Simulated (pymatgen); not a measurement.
# Site occupancy in a powder pattern: Ca for Mg in BaMgH₄

BaMgH₄ (space group Cmcm, No. 63); a = 4.191 Å, b = 13.745 Å and c = 5.688 Å (computed by DFT). Kinematic patterns for Cu Kα radiation (1.5418 Å), with 5 %, 10 % and 30 % of the Mg atoms replaced at random by Ca. Each pattern is scaled to its strongest line.

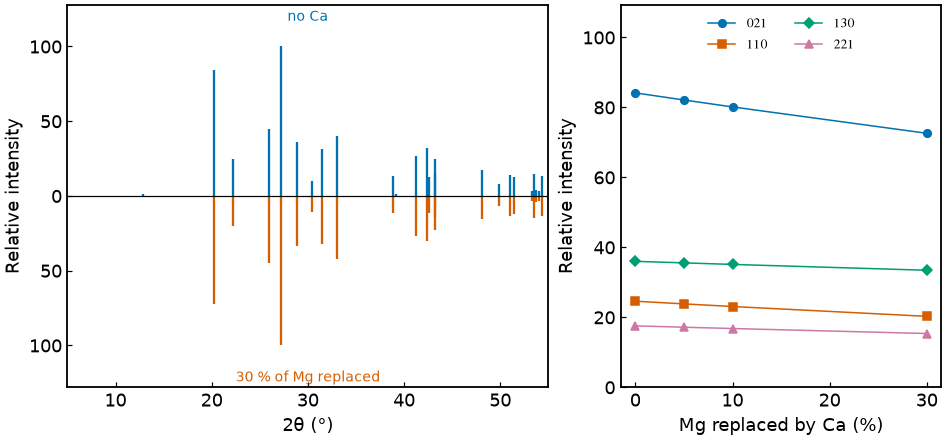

(021) at 20.27° changes most, from 84 % of the strongest line to 73 %. Ca has 20 electrons, Mg 12, so the site scatters X-rays more strongly, and lines in which it adds to or cancels the other atoms grow or fade. The cell was kept fixed, so the lines stay where they are; in a real solid solution the lattice constants would change too and shift them. Whether BaMgH₄ takes this structure at room conditions isn't tested here.

Measured cost of the runs behind these results (pymatgen, X-ray powder pattern, BaMgH4): 4 runs, 2.6 to 2.8 s each, on 1 thread of Arm Neoverse N1, shared host.
